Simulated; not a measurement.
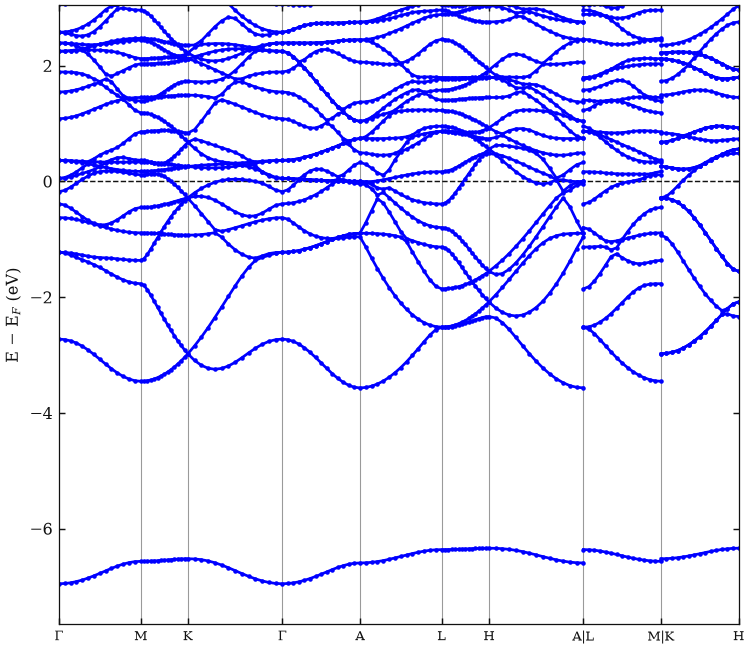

Band structure. Energies are counted from the Fermi level.

> What lattice type does the k path imply?

A hexagonal (primitive) lattice: the path Γ–M–K–Γ–A–L–H–A|L–M|K–H runs through the special points of its Brillouin zone.

System: Ca5Tl, space group P-62m, 6 atoms in the cell, as made, not relaxed: species swapped into the Mg5In type (P−62m, No. 189).

```cif
data_structure
_symmetry_space_group_name_H-M 'P 1'
_symmetry_Int_Tables_number 1
_cell_length_a 6.1740
_cell_length_b 6.1740
_cell_length_c 5.6364
_cell_angle_alpha 90.000
_cell_angle_beta 90.000
_cell_angle_gamma 120.000
_cell_volume 186.07
loop_
_atom_site_label
_atom_site_type_symbol
_atom_site_fract_x
_atom_site_fract_y
_atom_site_fract_z
_atom_site_occupancy
Ca1 Ca 0.00000 0.66789 0.00000 1
Ca2 Ca 0.33333 0.66667 0.50000 1
Ca3 Ca 0.66789 0.00000 0.00000 1
Ca4 Ca 0.66667 0.33333 0.50000 1
Ca5 Ca 0.33211 0.33211 0.00000 1
Tl1 Tl 0.00000 0.00000 0.50000 1
```

Computed with an electronic-structure code: rPW86-PBE with D3(BJ)+ATM dispersion, built-in PAW, no spin polarisation, no spin-orbit coupling, 3×3×3 k mesh, 420 eV cutoff, tetrahedron occupations.

> Is there a gap at the Fermi level?

A metal: bands cross the Fermi level along this path.

> Which levels at K lie nearest to the Fermi level?

At K the nearest levels lie 0.28 eV below and 0.26 eV above the Fermi level.

The k mesh is coarse (spacing up to 0.39 Å⁻¹), so the values aren't converged. The potentials were made for another functional. Spin-orbit coupling is left out, which matters for Tl. The cell comes from a database or a generator and needn't be the stable form of this composition.

The run behind this (6 atoms in its input) took 66 s of wall time on 2 threads of Arm Neoverse V1. The host was shared, and the program was a development build.
